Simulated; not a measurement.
## Be (Im-3m, 1 atom in the cell): phonons up a ladder of methods

Wanted: the same phonon run on Be (Im-3m, 1 atom in the cell) at several levels of theory.

Program: an electronic-structure code. Level of theory: DFT PBEsol, scalar-relativistic, plane waves, PAW, in the first sound run; inputs show where later runs differ. Results are calculated unless marked as measured.

This is not the structure that Be takes at ambient pressure and room temperature (hexagonal, No. 194); it is a model or a phase of other conditions.

### 1. The structure

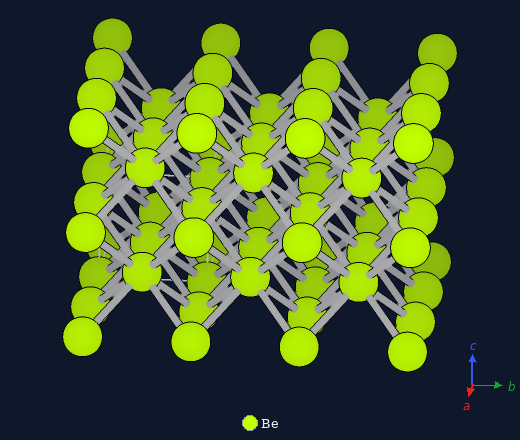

The starting structure, seen slightly off an axis (beryllium green). 3×3×2 cells are drawn. This picture shows the conventional cell, with its axes. Some periodic images of atoms are drawn too.

### 2. Bringing the structure to rest

Harmonic phonons are second derivatives at a point where the forces vanish, and they are wanted at zero stress, so atoms and cell are relaxed first.

input.yaml reads:

```yaml
crystal:
  lattice:
    - [-1.2531209513, 1.2531209513, 1.2531209513]
    - [1.2531209513, -1.2531209513, 1.2531209513]
    - [1.2531209513, 1.2531209513, -1.2531209513]
  atoms:
    - { symbol: Be, position: [0.0, 0.0, 0.0] }
kpoints:
  mp_grid: { grid: [20, 20, 20] }
hamiltonian:
  xc: pbesol
scf:
  occupations: { method: gaussian, width: 0.1 }
output:
  forces: true
  stress: true
  eigenvalues: true
relax:
  adjacent_minimum: "off"
  f_tol: 0.005
  max_steps: 80
  cell: { stress_tol: 0.05 }
```

On the command line:

```bash
$ dft run input.yaml --threads 4 --pin off --max-ram 7168MiB --backend cpu --events-out ev --progress --plain --runs-dir out
```

Numbers of over 12 decimals in the logs are rounded to 6 here.

What it wrote:

```text
Engine: dft, x86_64-unknown-linux-gnu
Pseudopotentials: kind: paw
Pseudopotential: Be, paw, valence charge 2, recommended cutoff 420 eV (normal), Be.paw
Functional definition: PBEsol
  exchange = pbesol_x
  correlation = pbesol_c
Crystal: 1 atoms, lattice volume = 7.871 Å³
Basis set: ecut = 420 eV, 141 PW (Γ), exchange–correlation on 30×30×30 points (8 copies of the dense FFT grid, shifted against one another)
Bands: 5, of which v1, the nominal top of the filled ones, is band 1 counted from 1 (0 counted from 0)
Symmetry: 48 space group operations
Space group: Im-3m (ITA 229), of the structure as read, at distance tolerance 2.0e-5 Å
k-points: 256 of 8000
Non-local potential: Be, projectors of the file, l = 0: 2, l = 1: 2, l = 2: 1
PAW form: soft (Blöchl's): semilocal exchange-correlation on the pseudo side does not see the compensation charge
PAW frozen core: Be, regenerated for the run's functional, and the local potential with it (the file was generated under x = pbe(κ = 0.804, μ = 0.219515), c = pbe(β = 0.066725))
PAW one-centre angular grid: Be, 110 points (default); XC on 64 Gauss nodes
Initial density: superposition of atomic densities (neutral atoms: chi_scale 0, normalization atom), corrected by the library's trained network
Initial wavefunctions: pseudopotential atomic-orbital guess
Functional: x = pbesol(κ = 0.804, μ = 0.123457), c = pbesol(β = 0.046)
SCF iter   1: F=—  HF=-90.252508 eV  |F-HF|=—  |Δ(HF+E_count)|=         —  Δρ=6.50e-4  dr2=1.77e-5  ethr=1.77e-3  ⟨swp⟩=4.6  Hψ=11810  notcnv=0
preconditioner: auto → none  [metal: Δε(μ)=0.036 eV  Ē_g=18.932 eV  σ=0.100 eV  W_gap=0.20  n_scr=0 (ndim 8)  ℏωp=18.7 eV  f_vac=0.000  D(μ)=0.16/eV (n_scr^D=0)]
SCF iter   2: F=—  HF=-90.252507 eV  |F-HF|=—  |Δ(HF+E_count)|=   4.79e-7  Δρ=3.02e-4  dr2=3.62e-6  ethr=8.84e-7  ⟨swp⟩=1.9  Hψ=3552  notcnv=0
iter 3 did not close the SCF: its close was put off for the readings that it lacked (scf_convergence_deferred on its scf_iter line)
SCF iter   3: F=-90.252486 eV  HF=-90.252486 eV  |F-HF|=3.10e-9  |Δ(HF+E_count)|=   2.06e-5  Δρ=1.57e-5  dr2=1.19e-8  ethr=1.81e-7  ⟨swp⟩=2.0  Hψ=1623  notcnv=0
iter 4 did not close the SCF: its close was put off for the readings that it lacked (scf_convergence_deferred on its scf_iter line)
SCF iter   4: F=-90.252486 eV  HF=-90.252486 eV  |F-HF|=8.81e-11  |Δ(HF+E_count)|=   2.94e-9  Δρ=1.05e-6  dr2=3.42e-11  ethr=5.97e-10  ⟨swp⟩=1.0  Hψ=1368  notcnv=0
iter 5 did not close the SCF: its close was put off for the readings that it lacked (scf_convergence_deferred on its scf_iter line)
SCF iter   5: F=-90.252486 eV  HF=-90.252486 eV  |F-HF|=3.13e-13  |Δ(HF+E_count)|=  8.34e-11  Δρ=1.72e-7  dr2=5.38e-13  ethr=1.71e-12  ⟨swp⟩=2.0  Hψ=1626  notcnv=0
SCF iter   6: F=-90.252486 eV  HF=-90.252486 eV  |F-HF|=1.42e-14  |Δ(HF+E_count)|=  3.41e-13  Δρ=2.59e-9  dr2=1.44e-16  ethr=1.00e-12  ⟨swp⟩=1.0  Hψ=3160  notcnv=0
SCF 1 converged in 6 iterations: F = -90.252486 eV  dr2 = 1.44e-16
  greatest PAW one-centre occupation: 0.348 electrons in one spin orbital (limit 2), on the Be atom at site 0 (counted from 0), in its partial waves of l = 0
relax step   1: F+E_penalty+E_count = -90.25248644 eV  Δ(F+E_penalty+E_count) = +0.000e0 eV  max|allowed force component| = 0.000e0 eV/Å  Δτ_max = 0.0000 Å  P = -1.972 GPa  Ω = 7.871 Å³  (6 SCF iters, dr2 threshold 1.00e-7 eV, accepted)
Crystal: 1 atoms, lattice volume = 7.804 Å³
Initial density: handed on by an earlier stage of this run
Initial wavefunctions: those handed on with the density
iter 1 solved again at ethr=2.92e-8 eV; its pass at ethr=3.10e-3 eV (dr2=5.83e-7 eV) is discarded
SCF iter   1: F=—  HF=-90.253071 eV  |F-HF|=—  |Δ(HF+E_count)|=         —  Δρ=1.75e-4  dr2=5.87e-7  ethr=2.92e-8  ⟨swp⟩=2.5  Hψ=13163  notcnv=0
preconditioner: auto → none  [metal: Δε(μ)=0.036 eV  Ē_g=19.046 eV  σ=0.100 eV  W_gap=0.20  n_scr=0 (ndim 8)  ℏωp=18.8 eV  f_vac=0.000  D(μ)=0.16/eV (n_scr^D=0)]
SCF iter   2: F=—  HF=-90.253108 eV  |F-HF|=—  |Δ(HF+E_count)|=   3.71e-5  Δρ=8.85e-5  dr2=1.48e-7  ethr=2.92e-8  ⟨swp⟩=1.0  Hψ=1280  notcnv=0
SCF iter   3: F=-90.253108 eV  HF=-90.253108 eV  |F-HF|=1.12e-11  |Δ(HF+E_count)|=   5.25e-9  Δρ=7.45e-7  dr2=1.31e-11  ethr=5.00e-9  ⟨swp⟩=4.0  Hψ=6469  notcnv=0
SCF 2 converged in 3 iterations: F = -90.253108 eV  dr2 = 1.31e-11
  greatest PAW one-centre occupation: 0.350 electrons in one spin orbital (limit 2), on the Be atom at site 0 (counted from 0), in its partial waves of l = 0
relax step   2: F+E_penalty+E_count = -90.25310809 eV  Δ(F+E_penalty+E_count) = -6.216e-4 eV  max|allowed force component| = 0.000e0 eV/Å  Δτ_max = 0.0000 Å  P = -0.933 GPa  Ω = 7.804 Å³  energy of the carried Pulay correction = +8.862e-6 eV  (3 SCF iters, dr2 threshold 1.00e-7 eV, accepted)
Crystal: 1 atoms, lattice volume = 7.744 Å³
iter 1 solved again at ethr=2.30e-8 eV; its pass at ethr=3.10e-3 eV (dr2=4.60e-7 eV) is discarded
SCF iter   1: F=—  HF=-90.253250 eV  |F-HF|=—  |Δ(HF+E_count)|=         —  Δρ=1.58e-4  dr2=4.63e-7  ethr=2.30e-8  ⟨swp⟩=2.5  Hψ=13156  notcnv=0
preconditioner: auto → none  [metal: Δε(μ)=0.036 eV  Ē_g=19.150 eV  σ=0.100 eV  W_gap=0.20  n_scr=0 (ndim 8)  ℏωp=18.9 eV  f_vac=0.000  D(μ)=0.16/eV (n_scr^D=0)]
SCF iter   2: F=—  HF=-90.253287 eV  |F-HF|=—  |Δ(HF+E_count)|=   3.69e-5  Δρ=7.95e-5  dr2=1.18e-7  ethr=2.30e-8  ⟨swp⟩=1.0  Hψ=1280  notcnv=0
SCF iter   3: F=-90.253287 eV  HF=-90.253287 eV  |F-HF|=8.11e-12  |Δ(HF+E_count)|=   8.87e-9  Δρ=6.71e-7  dr2=1.14e-11  ethr=5.00e-9  ⟨swp⟩=3.9  Hψ=6336  notcnv=0
SCF 3 converged in 3 iterations: F = -90.253287 eV  dr2 = 1.14e-11
  greatest PAW one-centre occupation: 0.352 electrons in one spin orbital (limit 2), on the Be atom at site 0 (counted from 0), in its partial waves of l = 0
relax step   3: F+E_penalty+E_count = -90.25328687 eV  Δ(F+E_penalty+E_count) = -1.788e-4 eV  max|allowed force component| = 0.000e0 eV/Å  Δτ_max = 0.0000 Å  P = +0.018 GPa  Ω = 7.744 Å³  energy of the carried Pulay correction = +1.675e-5 eV  (3 SCF iters, dr2 threshold 1.00e-7 eV, accepted)
Initial wavefunctions: pseudopotential atomic-orbital guess (no wavefunctions were taken with the density)
iter 1 solved again at ethr=1.23e-10 eV; its pass at ethr=3.10e-3 eV (dr2=2.47e-9 eV) is discarded
SCF iter   1: F=—  HF=-90.253234 eV  |F-HF|=—  |Δ(HF+E_count)|=         —  Δρ=9.84e-6  dr2=7.07e-10  ethr=1.23e-10  ⟨swp⟩=3.2  Hψ=16122  notcnv=0
SCF iter   2: F=—  HF=-90.253271 eV  |F-HF|=—  |Δ(HF+E_count)|=   3.69e-5  Δρ=4.81e-6  dr2=1.74e-10  ethr=3.53e-11  ⟨swp⟩=2.0  Hψ=1537  notcnv=0
SCF iter   3: F=-90.253271 eV  HF=-90.253271 eV  |F-HF|=7.11e-14  |Δ(HF+E_count)|=  3.66e-10  Δρ=3.67e-7  dr2=3.87e-12  ethr=1.00e-12  ⟨swp⟩=2.7  Hψ=3760  notcnv=0
SCF 4 converged in 3 iterations: F = -90.253271 eV  dr2 = 3.87e-12
relax step   4: F+E_penalty+E_count = -90.25327113 eV  Δ(F+E_penalty+E_count) = +1.574e-5 eV  max|allowed force component| = 0.000e0 eV/Å  Δτ_max = 0.0000 Å  P = +0.013 GPa  Ω = 7.744 Å³  stress off target by 1.30e-2 GPa  SCF on the basis re-selected at this cell (its energy is not comparable with the rows above)  (3 SCF iters)
basis re-selected at this cell: Δ(F+E_penalty+E_count) = +1.574e-5 eV, ΔP = -0.005 GPa vs the last step (what re-selecting the basis moved, of the pressure what is left beyond the Pulay correction that the steps carried, after the strain that the cell walked since its last selection, with what the two solves' SCF thresholds leave and, on support functions, any second-order correction that the steps lacked; it is no measure of the basis error at this ecutwfc). This SCF's stress stands 1.30e-2 GPa from its target on what of the cell is left free (relax.cell.stress_tol is 5.00e-2 GPa) and its largest allowed force component is 0.00e0 eV/Å (relax.f_tol is 5.00e-3 eV/Å): [rest of the remark cut]
SCF converged after 3 iterations
Free energy (F): -90.253271 eV
Harris-Foulkes:  -90.253271 eV  (|F-HF|=7.11e-14)
Internal energy: -90.252491 eV  (E = F + TS)
E sigma→0 (E₀):  -90.252881 eV
Entropy (-TS):   -0.000780 eV (-0.780 meV/atom)
Fermi energy:    9.151568 eV
--- Per-component energies (eV) ---
  E_band       = 6.449614
  E_kinetic    = 21.445745
  E_local      = 3.036908  (includes V_loc(G=0)·N_el)
  E_nonlocal   = 4.306289
  E_hartree    = 0.021009
  E_xc         = -19.805983
  E_vxc        = -21.028009  (∫ρ·V_xc dr)
  E_paw        = -57.220157  (= ΣΔE_a)
  E_vpaw       = -1.353336  (= ΣTr[D̂ρ^β])
  E_aug_tail   = -0.000001  (compensation charges beyond the density's cutoff)
  E_ewald      = -42.045833
  E_core_change = 0.009531  (= ΣΔE_core)
  E_smearing   = -0.000780  (= −TS)
  E_closure    = 0.000000  (closes the sum)
  Σ components = -90.253271   (vs F -90.253271, Δ=0.00e0)
--- Forces (eV/Å), atoms counted from 1 ---
  atom   1  Be     0.00000000     0.00000000     0.00000000
  max |Σ_I F_I| component: 5.39e-33 eV/Å
--- Stress (GPa, compression-positive) ---
        0.012994       0.000000      -0.000000
        0.000000       0.012994      -0.000000
       -0.000000       0.000000       0.012994
  P = ⅓ Tr σ = 0.0130 GPa (0.130 kbar)
--- Band table (eV; the first three rows and the last of 256) ---
  k-point 0: bands = ["-3.1491", "28.7697", "28.7697", "28.7697", "40.1103"]
  k-point 1: bands = ["-3.0611", "28.3292", "28.4038", "28.6642", "38.9101"]
  k-point 2: bands = ["-2.7973", "26.9737", "27.4920", "28.3550", "36.8603"]
  k-point 255: bands = ["13.1640", "13.1640", "13.1640", "19.0436", "19.0436"]
--- Relaxed structure (3 steps of the walk, 3 accepted, 1 SCFs on fresh bases) ---
  F+E_penalty+E_count = -90.25327113 eV   max|allowed force component| = 0.000e0 eV/Å   (the final SCF, on the basis selected at the relaxed cell)
  cell:  # Å, volume = 7.7442 Å³
    - [-1.246346, 1.246346, 1.246346]
    - [1.246346, -1.246346, 1.246346]
    - [1.246346, 1.246346, -1.246346]
  atoms:
    - { symbol: Be, position: [0.0, 0.0, 0.0] }
```

The job ended after 1.8 s (4 threads of AMD EPYC 9R14 (Zen 4), shared host; peak memory 0.34 GiB; 3.7 s of CPU time).

Relaxation path:

```
step  energy less that of the first step (eV)  largest force component (eV/Å)  pressure (GPa)  volume (Å³)
   1                                   0.0000                          0.0000           -1.97         7.87
   2                                  -0.0006                          0.0000           -0.93         7.80
   3                                  -0.0008                          0.0000            0.02         7.74
  4*                                  -0.0008                          0.0000            0.01         7.74
```

Relaxation steps marked * repeat the geometry before them on a plane-wave basis chosen anew for their cell, so energy and pressure can jump there.

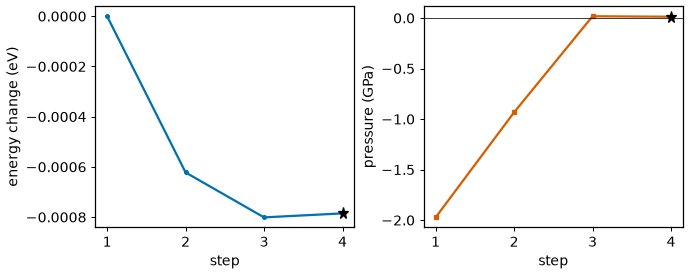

Energy and pressure along the relaxation. Stars mark steps on a basis chosen anew.

```
conventional cell, symmetrised  before  after  change
                         a (Å)   2.506  2.493  -0.5 %
                         b (Å)   2.506  2.493  -0.5 %
                         c (Å)   2.506  2.493  -0.5 %
              volume (Å³/atom)    7.87   7.74  -1.6 %
```

The relaxed structure:

```
Be
1.0
    -1.24635    1.24635    1.24635
     1.24635   -1.24635    1.24635
     1.24635    1.24635   -1.24635
Be
1
Direct
  0.00000 0.00000 0.00000
```

Numbers from this step:

- pressure: 0.01299 GPa
- volume per atom: 7.744 Å³
- gap on the k-mesh: 0 eV

In this step the volume went from 7.87 to 7.74 Å³/atom.

### 3. Tight relaxation

Phonons need a cell at rest on their own settings, so the relaxation is repeated with tight tolerances on forces and stress on the k mesh and occupations of the first response run.

input.yaml, the sections that differ from step 2:

```yaml
crystal:
  lattice:
    - [-1.2463463771, 1.2463463771, 1.2463463771]
    - [1.2463463771, -1.2463463771, 1.2463463771]
    - [1.2463463771, 1.2463463771, -1.2463463771]
  atoms:
    - { symbol: Be, position: [0.0, 0.0, 0.0] }
scf:
  occupations: { method: methfessel_paxton, width: 0.15 }
relax:
  adjacent_minimum: "off"
  f_tol: 0.001
  max_steps: 60
  cell: { stress_tol: 0.01 }
# kpoints, hamiltonian, output: as in step 2
```

What it wrote:

```text
[...]
Crystal: 1 atoms, lattice volume = 7.744 Å³
Basis set: ecut = 420 eV, 141 PW (Γ), exchange–correlation on 30×30×30 points (8 copies of the dense FFT grid, shifted against one another)
Bands: 5, of which v1, the nominal top of the filled ones, is band 1 counted from 1 (0 counted from 0)
Symmetry: 48 space group operations
[...]
k-points: 256 of 8000
[...]
P = ⅓ Tr σ = 0.0065 GPa (0.065 kbar)
--- Band table (eV; the first three rows and the last of 256) ---
[...]
--- Relaxed structure (1 steps of the walk, 1 accepted, 1 SCFs on fresh bases) ---
[...]
cell:  # Å, volume = 7.7442 Å³
    - [-1.2463463771, 1.2463463771, 1.2463463771]
    - [1.2463463771, -1.2463463771, 1.2463463771]
    - [1.2463463771, 1.2463463771, -1.2463463771]
  atoms:
    - { symbol: Be, position: [0.0, 0.0, 0.0] }
[key lines of the parts left out:]
SCF converged after 4 iterations
Free energy (F): -90.252991 eV
Fermi energy:    9.154965 eV
```

Run time: 1.1 s. Hardware: 4 threads; peak memory 0.34 GiB; 2 s of CPU time.

Little changed from the start: no atom moved by 0.005 Å and no cell edge by 0.1 %.

Numbers from this step:

| Quantity | Value |
| --- | --- |
| pressure | 0.006476 GPa |

The forces vanish by symmetry and the pressure is 0.006 GPa, within the tolerances set. The cell now holds 7.74 Å³/atom.

### 4. Phonons at this level, cutoff 420 eV, level PBEsol, PAW

Phonons at the base level, against which the other rungs are read.

input.yaml, the sections that differ from step 3:

```yaml
output:
  eigenvalues: true
phonons:
  method: dfpt
  qmesh: [4, 4, 4]
  temperatures: { t_max: 1000, t_step: 50 }
  qpath:
    path:
      - [[0.0, 0.0, 0.0], [0.5, -0.5, 0.5], [0.0, 0.0, 0.5], [0.0, 0.0, 0.0], [0.25, 0.25, 0.25], [0.5, -0.5, 0.5]]
      - [[0.25, 0.25, 0.25], [0.0, 0.0, 0.5]]
    npoints: 10
# crystal, kpoints, hamiltonian, scf: as in step 3
# relax: removed
```

What it wrote:

```text
[...]
Crystal: 1 atoms, lattice volume = 7.744 Å³
Basis set: ecut = 420 eV, 141 PW (Γ), exchange–correlation on 30×30×30 points (8 copies of the dense FFT grid, shifted against one another)
Bands: 5, of which v1, the nominal top of the filled ones, is band 1 counted from 1 (0 counted from 0)
Symmetry: 48 space group operations
k-points: 256 of 8000
[...]
SCF iter   1: F=—  HF=-90.253054 eV  |F-HF|=—  |Δ(HF+E_count)|=         —  Δρ=6.49e-4  dr2=1.66e-5  ethr=1.77e-3  ⟨swp⟩=4.5  Hψ=11701  notcnv=0
[...]
SCF iter   5: F=-90.252991 eV  HF=-90.252991 eV  |F-HF|=2.84e-13  |Δ(HF+E_count)|=  8.11e-11  S|Δr|=    0.00e0  Δρ=1.77e-7  dr2=5.86e-13  ethr=1.00e-12  ⟨swp⟩=3.9  Hψ=2611  notcnv=0
SCF 1 converged in 5 iterations: F = -90.252991 eV  dr2 = 5.86e-13
[...]
NSCF: frozen V_eff on 256 k-points
[...]
DFPT response loops at q = (0, 0, 0) (fractional): preconditioner auto → Kerker (q_TF=auto, 2.177 Å⁻¹) (partly filled bands, converged f_vac=0.000); β = 1.00, the filter's whole step (`scf.mixing.beta` (0.50) is not read by the response loops under this deck's `scf.mixing.preconditioner`; to damp them name `kerker` or `kerker_dos`, under which they read `scf.mixing.beta`, and type it under 1.00, their step now; both keys bind the ground state too); Broyden in place of MSR1
[...]
SCF converged after 5 iterations
[...]
Free energy (F): -90.252991 eV
[...]
Internal energy: -90.252725 eV  (E = F + TS)
E sigma→0 (E₀):  -90.252925 eV
Entropy (-TS):   -0.000266 eV (-0.266 meV/atom)
Fermi energy:    9.154965 eV
[...]
--- Band table (eV; the first three rows and the last of 256) ---
[...]
--- Phonons (Γ-DFPT): 1 representative perturbation + reference (Σ response iterations 3) ---
  ASR residual: 1.589e-5 → 0.000e0 eV/Å²; symmetrization residual: 2.479e-16 eV/Å²
  ASR residual per site (eV/Å²): 1.59e-5
  Γ frequencies (cm⁻¹): 0.00 0.00 0.00
--- Phonons (arbitrary-q DFPT): 8 irreducible q on the 4×4×4 mesh ---
  q = [0.0000, 0.0000, 0.0000] (star 1, of the zone-centre solve; hermiticity 1.73e-12, symmetrization 1.48e-11): -0.00 0.00 0.00
  q = [0.0000, 0.0000, 0.2500] (star 12, 2 solved perturbations in 6410 linear systems a pass and spin channel, the states on 4200 of 8000 k-point pairs; hermiticity 1.15e-16, symmetrization 2.47e-15): 83.83 441.51 495.82
[...]
q = [0.2500, 0.2500, 0.2500] (star 2, 1 solved perturbation on 1116 of 8000 k-point pairs; hermiticity 4.05e-15, symmetrization 7.34e-15): 441.66 441.66 441.66
[...]
sum rule: each row above includes the acoustic sum rule's correction from the zone centre's row sums; it moved no ω² by more than (0.69 cm⁻¹)²
  mesh force constants: q→R imaginary residual 0.00e0; ASR residual 1.589e-5 → 0.000e0 eV/Å²; symmetrization residual 8.882e-15 eV/Å²
  interpolated dispersion: 62 rows × 3 modes
  density of states and harmonic sums: on the 36×36×36 q-mesh, interpolated from the force constants of a 4×4×4 supercell (no non-analytic term)
  largest difference from the sums on the solved wave vectors: F 1.33e-2 eV, S 2.37e-5 and C_V 1.08e-5 eV/K
  zero-point energy: 0.088764 eV/cell   skipped modes (ω ≤ 0): 34, of them read as no rigid motion or as one in doubt: 31 (1.968e-2 modes/cell left out, lowest -104.36 cm⁻¹)   left out of the sums: 6.58e-3 of the cell's modes: C_V's classical limit lies that fraction below 3 k_B per atom; for a crystal, a wire or a layer, F and S can be off by more, and a phonons.interpolated_qmesh denser along its periods is the remedy for the sampling
```

Run time: 32 s. Hardware: 4 threads; peak memory 1.1 GiB.

The column dr2 measures how far the density is from self-consistency, as an energy; F and HF (Harris–Foulkes) agree once it is small.

Numbers from this step:

```
sum-rule residual before enforcement                    : 1.59e-5 eV/Å²
lowest frequency on the path                            : -104.4 cm⁻¹
highest frequency on the path or at a solved wavevector : 678.2 cm⁻¹
lowest mode on the q mesh (acoustic modes at Γ apart)   : -104.4 cm⁻¹
```

Interpolated from a 4×4×4 q mesh, rough between the solved points. Phonon branches along the path, in cm⁻¹:

```
    point  branch 1  branch 2  branch 3
        Γ         0         0         0
        H       671       671       671
        N      -104       605       677
        Γ         0         0         0
        P       442       442       442
        H       671       671       671
jump to P       442       442       442
        N      -104       605       677
```

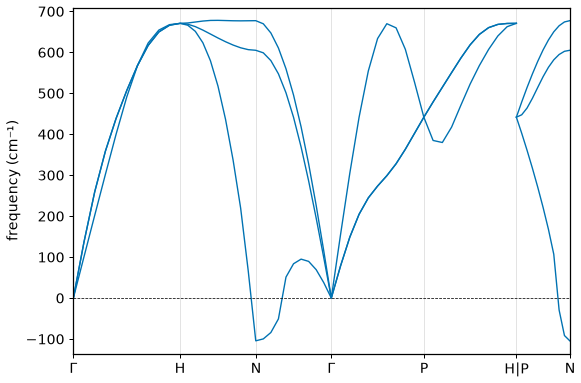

Phonon branches along the path.

Acoustic zeros apart, the lowest mode solved is imaginary, 104.4i cm⁻¹, so the energy falls along it.

(Part 1 of 3 ends here.)

[Logs are printed without paths, hosts, clocks, repeated set-up lines and the standing remarks that a program may print on its own settings, such as how far it seeks lower states.]

[Hosts, paths, dates, database ids (printed as entryN), source tags and the programs' standing remarks are cut or masked in the printed files.]
